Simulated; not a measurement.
**Ti (Fm-3m): band structure in Python**

Does Ti (Fm-3m) have a gap, and where are its band edges? The task is a band structure, for Ti (Fm-3m).

This is Ti in the fcc structure; at room conditions it is hcp.

Program: the Python package of the program. Level of theory: DFT r2SCAN, plane waves, PAW. These are calculated values, not measurements.

## (1) Starting point

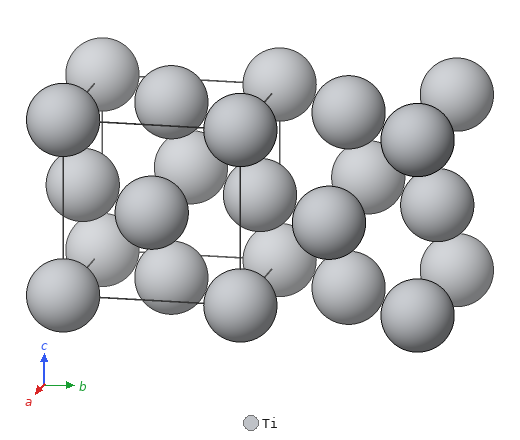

The structure that the script starts from, seen slightly off an axis (titanium light grey). 1×2×1 cells are drawn. The cell is the conventional one. Atoms on cell faces are repeated.

POSCAR, read by the script:

```text
Ti
1.0
   0.00000000    2.03000000    2.03000000
   2.03000000    0.00000000    2.03000000
   2.03000000    2.03000000    0.00000000
Ti
1
Direct
   0.00000000    0.00000000    0.00000000
```

## (2) The code

Contents of bands.py:

```python
from collections import Counter
import json
import warnings

import dft as az
from ase.io import read
import matplotlib.pyplot as plt
import numpy as np

warnings.simplefilter('ignore', az.DeckWarning)

atoms = read('POSCAR', format='vasp')
ti = az.Crystal.from_ase(atoms)

path = [
    ('K', (0.375, 0.375, 0.75)),
    ('G', (0.0, 0.0, 0.0)),
    ('L', (0.5, 0.5, 0.5)),
    ('W', (0.5, 0.25, 0.75)),
    ('X', (0.5, 0.0, 0.5)),
]
calculation = (
    ti.calculation()
    .functional(az.Functional.R2SCAN)
    .basis(19 * az.Ha)
    .kpoints(12)
    .occupations('fermi_dirac', width=0.1)
    .band_structure([point for _, point in path], intervals=6)
    .scf(extra_bands=10)
    .band_table()
)
outcome = calculation.run(events_out='events.ndjson')
summary = outcome.report
with open('events.ndjson') as stream:
    kinds = Counter(json.loads(line)['event'] for line in stream)
print('events:', {kind: kinds[kind] for kind in ('scf_iter', 'scf_done', 'notice', 'finished')})

for key in ('converged', 'n_iterations', 'n_electrons', 'n_kpoints', 'n_pw', 'n_symmetry_ops', 'free_energy_ev', 'fermi_energy_ev'):
    print(f'{key:18s} {summary[key]}')

gap = None if 'band_edges_ev' not in summary else summary['band_edges_ev'][1] - summary['band_edges_ev'][0]
print('gap on the k mesh:', 'withheld (metal, or smearing too wide to tell)' if gap is None else f'{gap:.3f} eV')
print('lowest empty less highest filled band, by band count:', round(summary['gap_by_band_count_ev'], 3), 'eV')

told = Counter((n['data']['severity'], n['data']['kind']) for n in outcome.notices if n['event'] == 'notice')
for (severity, kind), count in sorted(told.items()):
    print(f'{severity:8s} {kind} x{count}')

bands = outcome.band_structure()
fermi = bands.fermi_energy_ev
print(f'zero of the bands: {fermi:.3f} eV, the Fermi level found on the SCF mesh')
reciprocal = 2 * np.pi * np.linalg.inv(outcome.lattice.cell_ang).T
steps = np.linalg.norm(np.diff(bands.kpoints_frac @ reciprocal, axis=0), axis=1)
distance = np.concatenate([[0], np.cumsum(steps)])
fig, ax = plt.subplots(figsize=(5, 4))
for channel, colour in zip(bands.channels, ('C0', 'C3')):
    ax.plot(distance, channel.eigenvalues_ev - fermi, colour, lw=1)
ax.set_xticks(distance[::6], [label for label, _ in path])
ax.set(ylim=(-6, 6), ylabel='E - E_F (eV)', xlim=(0, distance[-1]))
ax.grid(axis='x')
fig.savefig('bands.png', dpi=100)
first = bands.channels[0].eigenvalues_ev - fermi
near = np.argsort(np.abs(first.mean(axis=0)))[:4]
for band in sorted(near):
    print(f'band {band + 1}: {first[:, band].min():.3f} to {first[:, band].max():.3f} eV')
```

## (3) The run

On the command line:

```bash
$ python bands.py
```

What it wrote:

```text
events: {'scf_iter': 6, 'scf_done': 1, 'notice': 2, 'finished': 1}
converged          True
n_iterations       6
n_electrons        12.0
n_kpoints          72
n_pw               459
n_symmetry_ops     48
free_energy_ev     -2504.3154183699307
fermi_energy_ev    13.859991676042013
gap on the k mesh: withheld (metal, or smearing too wide to tell)
lowest empty less highest filled band, by band count: -1.455 eV
audit    band_cg_iterations x1
audit    preconditioner_resolved x1
zero of the bands: 13.860 eV, the Fermi level found on the SCF mesh
band 5: -6.588 to -1.291 eV
band 6: -1.887 to 1.018 eV
band 7: -0.438 to 2.999 eV
band 8: 0.935 to 4.050 eV
```

Wall time 4.5 s (1 thread of Arm Neoverse V1, shared host); peak memory 0.46 GiB.

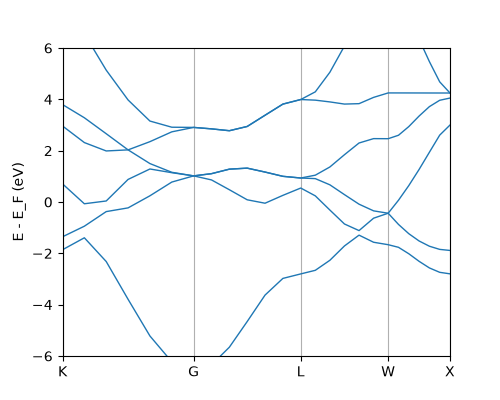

The script's own figure, bands.png.

## (4) What the engine kept of the run

From the engine's report, whether the script printed it or not:

| item | value |
| --- | --- |
| SCF cycles in all | 6 |
| k-points solved | 72 |
| plane waves | 459 |
| bands | 16 |
| valence electrons | 12 |
| free energy (eV) | -2504.31542 |
| Fermi level (eV) | 13.860 |
| lowest empty less highest filled level on the mesh, by band count (eV) | -1.455 |

## (5) Bands along the path

The run's results hold a band table, bands.tsv.

From bands.tsv, the levels nearest the Fermi level at the path's corners, in eV from the Fermi level:

```
point  band 3  band 4  band 5  band 6  band 7  band 8  band 9  band 10
    K  -34.19  -33.96   -1.86   -1.36    0.71    2.96    3.80     7.75
    Γ  -33.75  -33.75   -6.59    1.02    1.02    1.02    2.91     2.91
    L  -33.85  -33.85   -2.80    0.54    0.93    0.93    3.99     3.99
    W  -34.25  -34.03   -1.66   -0.44   -0.44    2.47    4.25     9.06
    X  -34.02  -34.02   -2.80   -1.89    3.00    4.05    4.25     4.25
```

## (6) Outcome

```
         quantity                  value
      free energy          -2504.3154 eV
bands on the path  cross the Fermi level
```

What this shows: The path shows bands through the Fermi level: a metal at this level of theory. Caveats:
- The mesh is modest for a metal, so energies can be off by several to tens of meV an atom and pressures by half a GPa or more; differences at equal mesh fare better.
- The zero of the levels is a convention of the potentials, so an absolute Fermi energy is no work function.
- This isn't the structure that Ti takes at ambient conditions.
- Levels are Kohn-Sham eigenvalues on this mesh.
